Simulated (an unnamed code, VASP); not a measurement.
**AlAs in two plane-wave programs**

One calculation is typed for both programs; each brings its own data sets and cutoff. How far apart do they land?

Program: the unnamed code. Level of theory: plane waves, with VASP 6.6.1 beside it; relaxation of cell and atoms at PBEsol. Results are calculated unless marked as measured.

**1. Set-up**

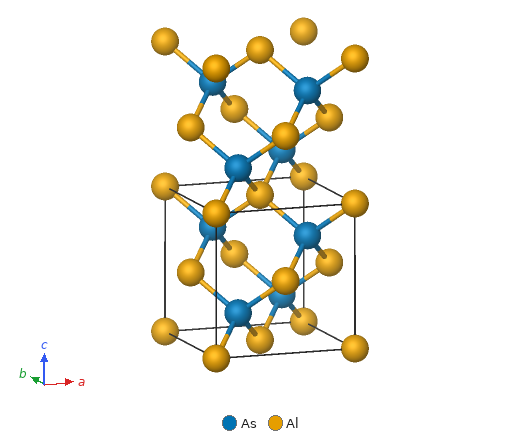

The starting structure, seen slightly off an axis (arsenic blue, aluminium orange). 1×1×2 cells are drawn. This picture shows the conventional cell, with its axes. Bonds to atoms that aren't drawn are left out. Some periodic images of atoms are drawn too.

**2. The unnamed code: relaxation of cell and atoms, PBEsol**

The unnamed code runs on its default PAW (the set named soft_2) files.

The relaxed volume is the usual yardstick between codes: its relative difference is about their pressure difference at one cell divided by the bulk modulus.

Contents of input.yaml:

```yaml
crystal:
  lattice:
    - [0.0, 2.8408658369, 2.8408658369]
    - [2.8408658369, 0.0, 2.8408658369]
    - [2.8408658369, 2.8408658369, 0.0]
  atoms:
    - { symbol: As, position: [0.75, 0.75, 0.75] }
    - { symbol: Al, position: [0.0, 0.0, 0.0] }
hamiltonian:
  xc: pbesol
  pseudopotentials: { kind: paw }
kpoints:
  mp_grid: { grid: [8, 8, 8] }
scf:
  occupations: { method: gaussian, width: 0.03 }
relax:
  f_tol: 0.01
  max_steps: 60
  cell: { stress_tol: 0.05 }
output:
  forces: true
  stress: true
  write_density: true
  write_potential: true
  elf: true
  volumetric_format: npy
```

On the command line:

```console
dft run input.yaml --threads 4 --pin off --max-ram 9216MiB --backend cpu --events-out ev --progress --plain --runs-dir out
```

Numbers of over 12 decimals in the logs are rounded to 6 here.

The log of the run:

```text
Engine: dft, aarch64-unknown-linux-gnu
Pseudopotentials: kind: paw
Pseudopotential: As, paw, valence charge 15, recommended cutoff 420 eV (normal), As.paw
Pseudopotential: Al, paw, valence charge 3, recommended cutoff 420 eV (normal), Al.paw
Functional definition: PBEsol
  exchange = pbesol_x
  correlation = pbesol_c
Crystal: 2 atoms, lattice volume = 45.855 Å³
Basis set: ecut = 420 eV, 893 PW (Γ), exchange–correlation on 54×54×54 points (8 copies of the dense FFT grid, shifted against one another)
Bands: 13, of which v1, the nominal top of the filled ones, is band 9 counted from 1 (8 counted from 0)
Symmetry: 24 space group operations
Space group: F-43m (ITA 216), of the structure as read, at distance tolerance 3.6e-5 Å
k-points: 29 of 512 (time reversal used)
Non-local potential: As, projectors of the file, l = 0: 2, l = 1: 2, l = 2: 3, l = 3: 1
Non-local potential: Al, projectors of the file, l = 0: 2, l = 1: 2, l = 2: 1
PAW form: soft (Blöchl's): semilocal exchange-correlation on the pseudo side does not see the compensation charge
PAW frozen core: As, regenerated for the run's functional, and the local potential with it (the file was generated under x = pbe(κ = 0.804, μ = 0.219515), c = pbe(β = 0.066725))
PAW frozen core: Al, regenerated for the run's functional, and the local potential with it (the file was generated under x = pbe(κ = 0.804, μ = 0.219515), c = pbe(β = 0.066725))
PAW one-centre angular grid: As, 590 points (default); XC on 64 Gauss nodes
PAW one-centre angular grid: Al, 110 points (default); XC on 64 Gauss nodes
Initial density: superposition of atomic densities (neutral atoms: chi_scale 0, normalization atom), corrected by the library's trained network
Initial wavefunctions: pseudopotential atomic-orbital guess
Functional: x = pbesol(κ = 0.804, μ = 0.123457), c = pbesol(β = 0.046)
SCF iter   1: F=—  HF=-5338.443742 eV  |F-HF|=—  |Δ(HF+E_count)|=         —  Δρ=2.76e-3  dr2=6.16e-3  ethr=1.77e-3  ⟨swp⟩=5.8  Hψ=2325  notcnv=0
preconditioner: auto → none  [insulator: Δε(μ)=1.310 eV  Ē_g=9.799 eV  σ=0.030 eV  W_gap=1.00  n_scr=14 (ndim 8)  ℏωp=15.5 eV  f_vac=0.006  D(μ)=0.00/eV (n_scr^D=0)  ε∞_Penn≈3.5]
SCF iter   2: F=—  HF=-5338.441973 eV  |F-HF|=—  |Δ(HF+E_count)|=   1.77e-3  Δρ=1.10e-3  dr2=5.68e-4  ethr=3.42e-5  ⟨swp⟩=2.6  Hψ=829  notcnv=0
SCF iter   3: F=—  HF=-5338.441974 eV  |F-HF|=—  |Δ(HF+E_count)|=   8.83e-7  Δρ=3.48e-4  dr2=5.31e-5  ethr=3.15e-6  ⟨swp⟩=2.0  Hψ=495  notcnv=0
SCF iter   4: F=—  HF=-5338.441953 eV  |F-HF|=—  |Δ(HF+E_count)|=   2.11e-5  Δρ=8.21e-5  dr2=1.72e-6  ethr=2.95e-7  ⟨swp⟩=2.7  Hψ=587  notcnv=0
SCF iter   5: F=—  HF=-5338.441954 eV  |F-HF|=—  |Δ(HF+E_count)|=   8.21e-7  Δρ=1.01e-5  dr2=2.69e-8  ethr=9.55e-9  ⟨swp⟩=2.0  Hψ=621  notcnv=0
SCF iter   6: F=-5338.441953 eV  HF=-5338.441953 eV  |F-HF|=5.97e-9  |Δ(HF+E_count)|=   8.65e-8  Δρ=3.34e-6  dr2=3.32e-9  ethr=1.49e-10  ⟨swp⟩=7.0  Hψ=2039  notcnv=0
SCF 1 converged in 6 iterations: F = -5338.441953 eV  dr2 = 3.32e-9
  greatest PAW one-centre occupation: 0.999 electrons in one spin orbital (limit 2), on the As atom at site 0 (counted from 0), in its partial waves of l = 2
relax step   1: F+E_penalty+E_count = -5338.44195348 eV  Δ(F+E_penalty+E_count) = +0.000e0 eV  max|allowed force component| = 1.099e-16 eV/Å  Δτ_max = 0.0000 Å  P = -0.267 GPa  Ω = 45.855 Å³  (6 SCF iters, dr2 threshold 1.00e-7 eV, accepted)
[...]
relax step   2: F+E_penalty+E_count = -5338.44211972 eV  Δ(F+E_penalty+E_count) = -1.662e-4 eV  max|allowed force component| = 3.310e-17 eV/Å  Δτ_max = 0.0000 Å  P = -0.031 GPa  Ω = 45.704 Å³  energy of the carried Pulay correction = +2.577e-5 eV  (3 SCF iters, dr2 threshold 1.79e-7 eV, accepted)
[...]
relax step   3: F+E_penalty+E_count = -5338.44210366 eV  Δ(F+E_penalty+E_count) = +1.607e-5 eV  max|allowed force component| = 2.378e-17 eV/Å  Δτ_max = 0.0000 Å  P = -0.031 GPa  Ω = 45.704 Å³  stress off target by 3.14e-2 GPa  SCF on the basis re-selected at this cell (its energy is not comparable with the rows above)  (5 SCF iters)
basis re-selected at this cell: Δ(F+E_penalty+E_count) = +1.607e-5 eV, ΔP = -0.000 GPa vs the last step (what re-selecting the basis moved, of the pressure what is left beyond the Pulay correction that the steps carried, after the strain that the cell walked since its last selection, with what the two solves' SCF thresholds leave and, on support functions, any second-order correction that the steps lacked; it is no m [...]
SCF converged after 5 iterations
Free energy (F): -5338.442104 eV
Harris-Foulkes:  -5338.442104 eV  (|F-HF|=5.46e-12)
Internal energy: -5338.442104 eV  (E = F + TS)
E sigma→0 (E₀):  -5338.442104 eV
Fermi energy:    6.860139 eV
--- Per-component energies (eV) ---
  E_band       = -269.886094
  E_kinetic    = 126.519439
  E_local      = -2122.002517  (includes V_loc(G=0)·N_el)
  E_nonlocal   = -657.653709
  E_hartree    = 1132.445333
  E_xc         = -117.923000
  E_vxc        = -108.260068  (∫ρ·V_xc dr)
  E_paw        = -2248.247862  (= ΣΔE_a)
  E_vpaw       = 226.620098  (= ΣTr[D̂ρ^β])
  E_aug_tail   = 0.000005  (compensation charges beyond the density's cutoff)
  E_ewald      = -1452.565360
  E_core_change = 0.985568  (= ΣΔE_core)
  E_smearing   = -0.000000  (= −TS)
  E_closure    = -0.000000  (closes the sum)
  Σ components = -5338.442104   (vs F -5338.442104, Δ=0.00e0)
--- Forces (eV/Å), atoms counted from 1 ---
  atom   1  As     0.00000000     0.00000000    -0.00000000
  atom   2  Al     0.00000000     0.00000000     0.00000000
  max |Σ_I F_I| component: 4.96e-17 eV/Å
--- Stress (GPa, compression-positive) ---
       -0.031387      -0.000000       0.000000
       -0.000000      -0.031387       0.000000
        0.000000       0.000000      -0.031387
  P = ⅓ Tr σ = -0.0314 GPa (-0.314 kbar)
--- Band table (eV; the first three rows and the last of 29) ---
  k-point 0: bands = [... 5 lower, -5.6560, 6.1883, 6.1883, 6.1883, 8.0901, 10.4490, 10.4490, 10.4490]
  k-point 1: bands = [... 5 lower, -5.5045, 4.7456, 6.0286, 6.0286, 8.8704, 10.7286, 10.7286, 10.8200]
  k-point 2: bands = [... 5 lower, -5.0844, 2.7975, 5.7137, 5.7137, 8.7127, 11.0635, 11.0635, 12.5182]
  k-point 28: bands = [... 5 lower, -3.6815, 1.1302, 3.0116, 3.3656, 10.4212, 11.7711, 11.8112, 12.1633]
--- Relaxed structure (2 steps of the walk, 2 accepted, 1 SCFs on fresh bases) ---
  F+E_penalty+E_count = -5338.44210366 eV   max|allowed force component| = 2.378e-17 eV/Å   (the final SCF, on the basis selected at the relaxed cell)
  cell:  # Å, volume = 45.7037 Å³
    - [0, 2.837747, 2.837747]
    - [2.837747, 0, 2.837747]
    - [2.837747, 2.837747, 0]
  atoms:
    - { symbol: As, position: [0.750000, 0.750000, 0.750000] }
    - { symbol: Al, position: [0, 0, 0] }
```

Elapsed: 2.8 s, on 4 threads of Arm Neoverse N1, shared host; peak memory 0.33 GiB; 9.2 s of CPU time.

**3. VASP: relaxation of cell and atoms, PBEsol**

The same cell, functional, mesh and smearing now go to VASP, with its own data sets and cutoff.

Lines of VASP's logs that name or quote its potential files are left out.

Contents of INCAR:

```
SYSTEM = AlAs
PREC = Accurate
ENCUT = 520
EDIFF = 1E-07
NELM = 100
ISMEAR = 0
SIGMA = 0.03
LREAL = .FALSE.
ALGO = Normal
GGA = PS
NBANDS = 10
LORBIT = 11
LWAVE = .FALSE.
LCHARG = .FALSE.
KPAR = 4
IBRION = 2
NSW = 50
ISIF = 3
EDIFFG = -0.005
LASPH = .TRUE.
```

Contents of POSCAR:

```
AlAs
1.0
    0.0000000000      2.8408658369      2.8408658369
    2.8408658369      0.0000000000      2.8408658369
    2.8408658369      2.8408658369      0.0000000000
As Al
1 1
Direct
    0.7500000000      0.7500000000      0.7500000000
    0.0000000000      0.0000000000      0.0000000000
```

Contents of KPOINTS:

```
Automatic mesh
0
Gamma
8 8 8
0 0 0
```

The projector-augmented-wave data sets are As and Al (PBE family, release 64).

On the command line:

```console
mpirun -np 4 vasp_std
```

The log of the run:

```text
[banner, memory and clock lines left out]
running    4 mpi-ranks, on    1 nodes
 distrk:  each k-point on    1 cores,    4 groups
 distr:  one band on    1 cores,    1 groups

 POSCAR found type information on POSCAR AsAl
 POSCAR found :  2 types and       2 ions
|                                                                             |
|               ----> ADVICE to this user running VASP <----                  |
|                                                                             |
|     You enforced a specific xc type in the INCAR file but a different       |
|     [... a line on the potential file left out ...]
|     I HOPE YOU KNOW WHAT YOU ARE DOING!                                     |
|                                                                             |

 LDA part: xc-table for (Slater+PW92), standard interpolation
 POSCAR, INCAR and KPOINTS ok, starting setup
 FFT: planning ... GRIDC
 FFT: planning ... GRID_SOFT
 FFT: planning ... GRID
 WAVECAR not read
 entering main loop
       N       E                     dE             d eps       ncg     rms          rms(c)
DAV:   1     0.142264535614E+02    0.14226E+02   -0.30892E+03   580   0.609E+02
DAV:   2    -0.939821869205E+01   -0.23625E+02   -0.22719E+02   784   0.880E+01
DAV:   3    -0.103226963836E+02   -0.92448E+00   -0.92309E+00   710   0.189E+01
DAV:   4    -0.103299916764E+02   -0.72953E-02   -0.72948E-02   720   0.198E+00
DAV:   5    -0.103301101853E+02   -0.11851E-03   -0.11851E-03   676   0.236E-01    0.324E+00
DAV:   6    -0.101126381338E+02    0.21747E+00   -0.36640E-01   624   0.232E+00    0.184E+00
DAV:   7    -0.100665702557E+02    0.46068E-01   -0.17546E-01   690   0.172E+00    0.650E-01
DAV:   8    -0.100647954831E+02    0.17748E-02   -0.11010E-02   624   0.524E-01    0.911E-02
DAV:   9    -0.100648214133E+02   -0.25930E-04   -0.48503E-04   652   0.129E-01    0.469E-02
DAV:  10    -0.100648707149E+02   -0.49302E-04   -0.62822E-05   658   0.468E-02    0.553E-03
DAV:  11    -0.100648721491E+02   -0.14342E-05   -0.50854E-06   704   0.114E-02    0.524E-03
DAV:  12    -0.100648720844E+02    0.64702E-07   -0.16843E-06   638   0.582E-03    0.319E-03
DAV:  13    -0.100648720932E+02   -0.87983E-08   -0.17380E-07   384   0.201E-03
   1 F= -.10064872E+02 E0= -.10064872E+02  d E =-.100649E+02
 curvature:   0.00 expect dE= 0.000E+00 dE for cont linesearch  0.000E+00
 trial: gam= 0.00000 g(F)=  0.632E-47 g(S)=  0.151E-08 ort = 0.000E+00 (trialstep = 0.100E+01)
 search vector abs. value=  0.161E-08
 reached required accuracy - stopping structural energy minimisation
```

Parts of OUTCAR (step 3):

```text
ion  position               nearest neighbor table
   1  0.750  0.750  0.750-   2 2.46   2 2.46   2 2.46   2 2.46
   2  0.000  0.000  0.000-   1 2.46   1 2.46   1 2.46   1 2.46

  LATTYP: Found a face centered cubic cell.
 ALAT       =     5.6817316738

 Subroutine GETGRP returns: Found 24 space group operations
 (whereof 24 operations were pure point group operations)

The static configuration has the point symmetry T_d .

 Found     29 irreducible k-points:

   k-points           NKPTS =     29   k-points in BZ     NKDIM =     29   number of bands    NBANDS=     10

   dimension x,y,z NGX =    30 NGY =   30 NGZ =   30
   dimension x,y,z NGXF=    60 NGYF=   60 NGZF=   60

   ENCUT  =  520.0 eV  38.22 Ry    6.18 a.u.   7.47  7.47  7.47*2*pi/ulx,y,z

   NELECT =       8.0000    total number of electrons

 k-points in reciprocal lattice and weights: Automatic mesh
   0.00000000  0.00000000  0.00000000       0.002
   0.12500000  0.00000000  0.00000000       0.016
   0.25000000  0.00000000  0.00000000       0.016
   0.37500000  0.00000000  0.00000000       0.016
   0.50000000  0.00000000  0.00000000       0.008
   0.12500000  0.12500000  0.00000000       0.012
   0.25000000  0.12500000  0.00000000       0.047
   0.37500000  0.12500000  0.00000000       0.047
   0.50000000  0.12500000  0.00000000       0.047
[...]
-0.37500000  0.50000000  0.12500000       0.023
  -0.25000000  0.50000000  0.25000000       0.012

 average (electrostatic) potential at core
       1 -49.5133       2 -76.0524

 E-fermi :   3.8701

 k-point     1 :       0.0000    0.0000    0.0000
  band No.  band energies     occupation
      1      -8.1166      2.00000
      2       3.7086      2.00000
      3       3.7086      2.00000
      4       3.7086      2.00000
      5       5.6021      0.00000
      6       7.9528      0.00000
      7       7.9528      0.00000
      8       7.9528      0.00000
      9      12.3589      0.00000
    ...

 k-point     2 :       0.1250    0.0000    0.0000
  band No.  band energies     occupation
      1      -7.9654      2.00000
      2       2.2656      2.00000
      3       3.5486      2.00000
      4       3.5486      2.00000
      5       6.3804      0.00000
      6       8.2324      0.00000
      7       8.2324      0.00000
      8       8.3254      0.00000
      9      12.0543      0.00000
    ...

 k-point     3 :       0.2500    0.0000    0.0000
  band No.  band energies     occupation
      1      -7.5458      2.00000
      2       0.3185      2.00000
      3       3.2334      2.00000
      4       3.2334      2.00000
      5       6.2206      0.00000
      6       8.5679      0.00000
      7       8.5679      0.00000
      8      10.0233      0.00000
      9      11.9428      0.00000
    ...

  Total        0.0001444      0.0001444      0.0001444      0.0000000      0.0000000     -0.0000000
  in kB        0.0050453      0.0050453      0.0050453      0.0000000      0.0000000     -0.0000000
  external PRESSURE =       0.0050453 kB  Pullay stress =       0.0000000 kB

  energy-cutoff  :      520.00
  volume of cell :       45.85
      direct lattice vectors                 reciprocal lattice vectors
     0.000000000  2.840865837  2.840865837    -0.176002680  0.176002680  0.176002680
     2.840865837  0.000000000  2.840865837     0.176002680 -0.176002680  0.176002680
     2.840865837  2.840865837  0.000000000     0.176002680  0.176002680 -0.176002680

 POSITION                                       TOTAL-FORCE (eV/Angst)
 -----------------------------------------------------------------------------------
      4.26130      4.26130      4.26130        -0.000000     -0.000000     -0.000000
      0.00000      0.00000      0.00000         0.000000      0.000000      0.000000
 -----------------------------------------------------------------------------------
    total drift:                                0.000000      0.000000      0.000000

  FREE ENERGIE OF THE ION-ELECTRON SYSTEM (eV)
  ---------------------------------------------------
  free  energy   TOTEN  =       -10.0648720932 eV

  energy  without entropy=      -10.0648720932  energy(sigma->0) =      -10.06487209

 reached required accuracy - stopping structural energy minimisation

 total charge
# of ion       s       p       d       tot
------------------------------------------
    1        1.197   1.674   0.024   2.895
    2        0.402   0.364   0.000   0.766
--------------------------------------------------
tot          1.600   2.038   0.024   3.661

[... 3 further parts left out ...]
```

CONTCAR:

```
AlAs
   1.00000000000000
     0.0000000000000000    2.8408658368999999    2.8408658368999999
     2.8408658368999999    0.0000000000000000    2.8408658368999999
     2.8408658368999999    2.8408658368999999    0.0000000000000000
  As              Al
     1     1
Direct
     0.7500000000000000    0.7500000000000000    0.7500000000000000
     0.0000000000000000    0.0000000000000000    0.0000000000000000
```

**4. Differences**

Known differences besides the PAW data sets themselves: both relaxations stop at a tolerance, which leaves soft axes loose, and VASP keeps its plane-wave basis; the data sets hold 18 valence electrons in the unnamed code (default PAW (the set named soft_2) files) and 8 in VASP; the cutoff is 420 eV in the unnamed code and 520 eV in VASP; the unnamed code makes its cores anew for this functional, VASP keeps those of its PBE data sets; the unnamed code adds a Pulay correction to the stress that steers its cell, VASP none. Total energies have different zeros and are not compared.

The two programs side by side:

```tsv
quantity	unnamed code	VASP	difference
volume (Å³)	45.70	45.85	-0.33 %
edge a after relaxation, in the typed setting (Å)	4.013	4.018	-0.11 %
```

The walks stopped with -0.03 GPa left in the unnamed code and 0.00 GPa in VASP; each walk ends within a tolerance, so the volume difference is uncertain by about these residues over the bulk modulus, most in soft cells.

**5. Summary of results**

| Quantity | Value |
| --- | --- |
| difference in volume (relaxation of cell and atoms, PBEsol) | -0.33 % |

**Reading.** The difference in volume is -0.33 % (relaxation of cell and atoms, PBEsol), within the 1.2 % picked in this series as the mark of a large difference, as far as the stopping tolerances let one tell. How closely two codes agree says nothing of how well the functional describes the real material.

[Lines on the potential files, build, host, timing and source positions are cut from VASP's logs without a mark.]

[Logs are printed without paths, hosts, clocks, repeated set-up lines and the standing remarks that a program may print on its own settings, such as how far it seeks lower states.]

[Hosts, paths, dates, database ids (printed as entryN), source tags and the programs' standing remarks are cut or masked in the printed files.]
